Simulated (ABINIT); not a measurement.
# Electron bands of Rb₃Sb

Rb₃Sb (space group Fm3̄m, No. 225), with a = 8.863 Å. The plot shows bands computed with LDA in ABINIT (a plane-wave cutoff of 1088 eV). Dots are the computed points. Zero is the top of the valence band.

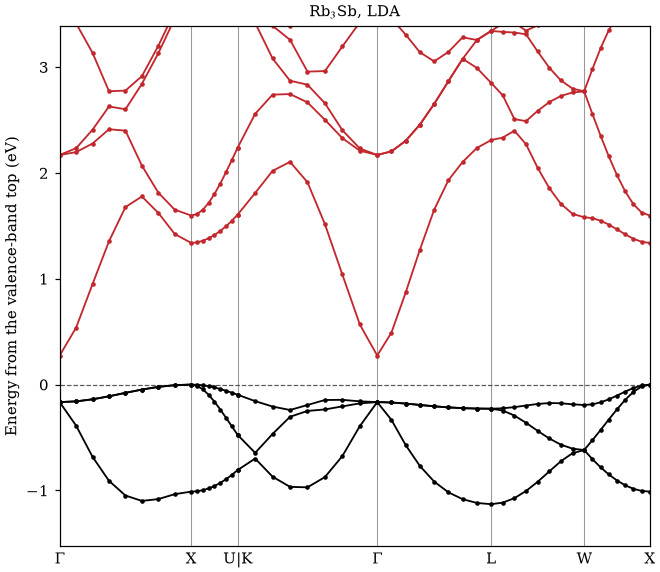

Along this path the valence-band top lies at X and the conduction-band bottom at Γ. That makes an indirect gap of 0.27 eV. Vertical transitions start at 0.44 eV, at Γ. The uppermost set of filled bands, three in number, spans 1.1 eV on these lines. The run leaves out spin–orbit coupling, which for Sb splits and shifts bands noticeably. The structure is taken as given: this run doesn't tell whether it is the form that the compound takes at room conditions.

| point | highest filled (eV) | lowest empty (eV) | difference (eV) |
| --- | --- | --- | --- |
| Γ | −0.17 | 0.27 | 0.44 |
| X | 0.00 | 1.34 | 1.34 |
| U | −0.10 | 1.61 | 1.70 |
| K | −0.10 | 1.61 | 1.70 |
| L | −0.23 | 2.31 | 2.54 |
| W | −0.19 | 1.58 | 1.77 |

Measured cost of this study's runs, whether or not they are used above (ABINIT, LDA, Rb3Sb, 4 atoms, cutoff 40 Ha), all on 4 MPI ranks of Intel Xeon Platinum 8259CL at 2.50GHz (Skylake/Cascade Lake), shared host:

| run | k-mesh | wall time |
| --- | --- | --- |
| SCF | 4×4×4 | 80 s |
| bands | – | 3.8 min |

Each time is that of one step. Some steps read the files of earlier runs, which need not all be listed here.
